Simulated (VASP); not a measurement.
# PbF₂: electron bands, by element

Fluorocronite (PbF₂), cubic, space group Fm3̄m (No. 225), with a = 5.931 Å. A TB-mBJ calculation by VASP (a plane-wave cutoff of 460 eV and 6 × 6 × 6 k-points). The size of the dots shows how much of each state lies on each element, as shares of the weight projected on atoms.

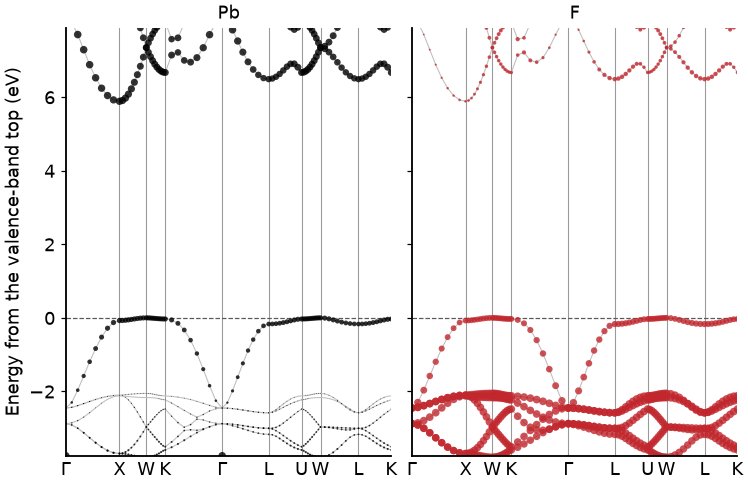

At the valence-band top, at W, 56 % of the weight lies on F and 44 % on Pb. At the conduction-band bottom, at X, 89 % of the weight lies on Pb and 11 % on F. Along this path the valence-band top lies at W and the conduction-band bottom at X. The gap between them is 5.89 eV and indirect; the smallest vertical gap is 5.96 eV, at X. Spin–orbit coupling is left out; with Pb in the crystal it would split and shift some of these bands, gaps included.

Cost of the run (VASP, SCF and bands, TB-mBJ, PbF2, 3 atoms, k-mesh 6×6×6, cutoff 460 eV): 43 s of wall time on 4 MPI ranks of AMD EPYC 7R43 (Zen 3), shared host.
